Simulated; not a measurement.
## STM study: Li3Mg(001) (Pmm2 bulk, the cell from a database of computed structures, not from a measurement, 12 atomic planes (those closer than 0.6 Å count as one), 14 Å, Li-terminated)

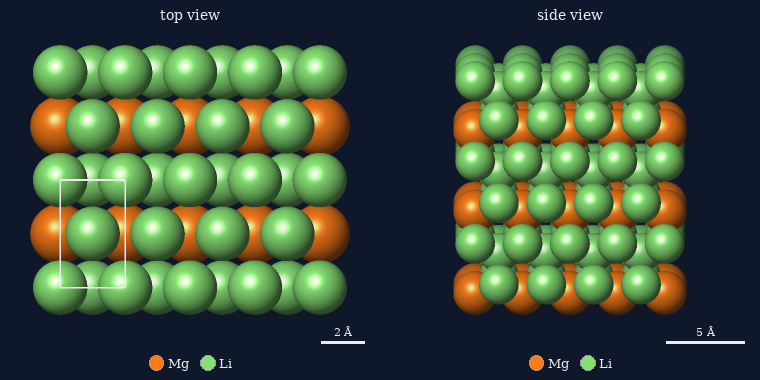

The relaxed structure from above and from the side.

Method: DFT PBEsol, scalar-relativistic, plane waves, PAW. Cutoff 420 eV, 23 × 14 k-points, Gaussian smearing 0.1 eV, dipole correction. The slab is a cut without reconstruction beyond its cell, at the source's lattice constants, with its lower half held fixed and the rest relaxed. No spin polarisation. The run couldn't confirm all of its levels under its output density. The run warns that the functional's potential is rough in the thin density of the vacuum, where the tip is; weak contrasts and barriers may feel it.

The STM signal is simulated in the Tersoff–Hamann approximation. Bias windows are sharp sums over the levels of the k mesh.

```yaml
crystal:
  lattice:
    - [3.05126, 0.00000, 0.00000]
    - [0.00000, 5.05527, 0.00000]
    - [0.00000, 0.00000, 33.99337]
  atoms:
    - { symbol: Mg, position: [0.00000, 0.50000, 0.29418] }
    - { symbol: Li, position: [0.50000, 0.00000, 0.31756] }
    - { symbol: Li, position: [0.50000, 0.50000, 0.37075] }
    - { symbol: Li, position: [0.00000, 0.00000, 0.39536] }
    - { symbol: Mg, position: [0.00000, 0.50000, 0.44941] }
    - { symbol: Li, position: [0.50000, 0.00000, 0.47280] }
    - { symbol: Li, position: [0.50000, 0.50000, 0.52572] }
    - { symbol: Li, position: [0.00000, 0.00000, 0.55200] }
    - { symbol: Mg, position: [0.00000, 0.50000, 0.60278] }
    - { symbol: Li, position: [0.50000, 0.00000, 0.63002] }
    - { symbol: Li, position: [0.50000, 0.50000, 0.67858] }
    - { symbol: Li, position: [0.00000, 0.00000, 0.70511] }
```

The last single point, restarted from the relaxation's density, took 5.7 min on 1 thread of Arm Neoverse V1, with other jobs on the host, peak memory 1.6 GiB.

### 1. One image

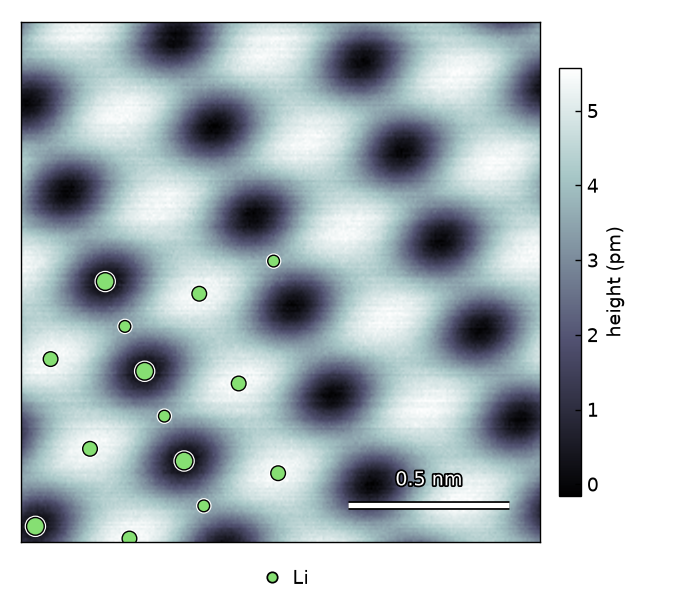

Constant-current image at a set point of 2.0 × 10⁻⁴ e/Å³ of this surface, sample bias +0.50 V. The atoms seen from above are drawn over one corner (deeper ones smaller). Noise was added to mimic a scan.

> What lies under the maxima and minima of this image?

The brightest spots lie over the Li atoms 0.9 Å below the top plane; the darkest points are over the top Li atoms. The corrugation is 5 pm at a mean tip height of 3.5 Å. So weak a contrast (5 pm) depends on the k-mesh and on the tip.

### 2. Approach curves

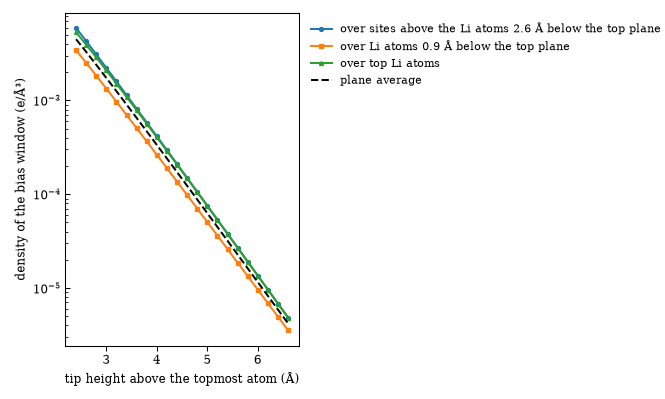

Approach curves over this surface at a sample bias of +1.50 V.

> Estimate the decay constant and the apparent barrier, and compare with the vacuum level, which the run puts 3.35 eV above zero bias.

Near 4 Å the plane average falls as exp(−1.66 z/Å), a factor of 5.3 per ångström, which gives an apparent barrier of 2.6 eV (0.952 eV Å² times the slope squared). The upper edge of the window lies 1.85 eV under the vacuum level. The apparent barrier is above 1.85 eV. At 4 Å the 0.50 eV of states nearest the upper edge carry 61 % of the density.

### 3. Barrier map

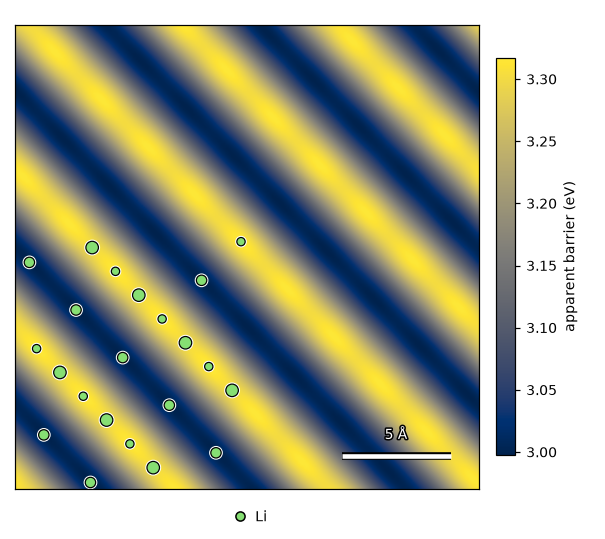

Map of the apparent barrier height, 0.952 eV Å² × (d ln I/dz)², 3.8 Å above this surface at −0.25 V; lighter colours are higher.

> Where is the apparent barrier highest and lowest, and over what range?

It is highest, 3.3 eV, over the sites above the Li atoms 2.6 Å below the top plane and the top Li atoms, and lowest, 3.0 eV, over the Li atoms 0.9 Å below the top plane. The vacuum level lies 3.35 eV above zero bias.

### 4. Bias series

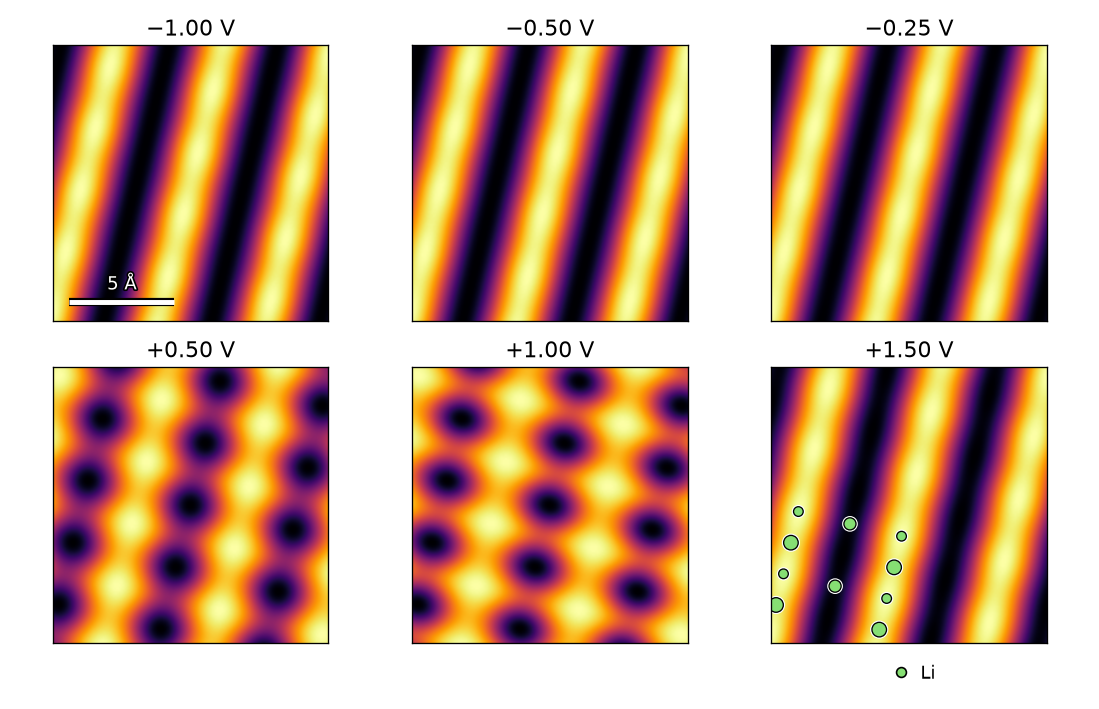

Constant-current images of this surface at 6 sample biases, each on its own colour scale; the last has the atoms seen from above drawn over one corner (deeper ones smaller).

> How do the images change with bias?

| bias | set point (e/Å³) | corrugation | brightest over |
| --- | --- | --- | --- |
| −1.00 V | 8.4 × 10⁻⁵ | 10 pm | sites above the Li atoms 2.6 Å below the top plane and top Li atoms |
| −0.50 V | 6.5 × 10⁻⁵ | 10 pm | sites above the Li atoms 2.6 Å below the top plane and top Li atoms |
| −0.25 V | 4.3 × 10⁻⁵ | 8 pm | sites above the Li atoms 2.6 Å below the top plane and top Li atoms |
| +0.50 V | 7.9 × 10⁻⁵ | 6 pm | Li atoms 0.9 Å below the top plane |
| +1.00 V | 1.3 × 10⁻⁴ | 7 pm | Li atoms 0.9 Å below the top plane |
| +1.50 V | 3.4 × 10⁻⁴ | 28 pm | sites above the Li atoms 2.6 Å below the top plane and top Li atoms |

The slab has states at the Fermi level, so this model gives a current down to small biases. Its work function (top face) is 3.35 eV.

The weakest contrasts here depend on the k mesh and on the tip.
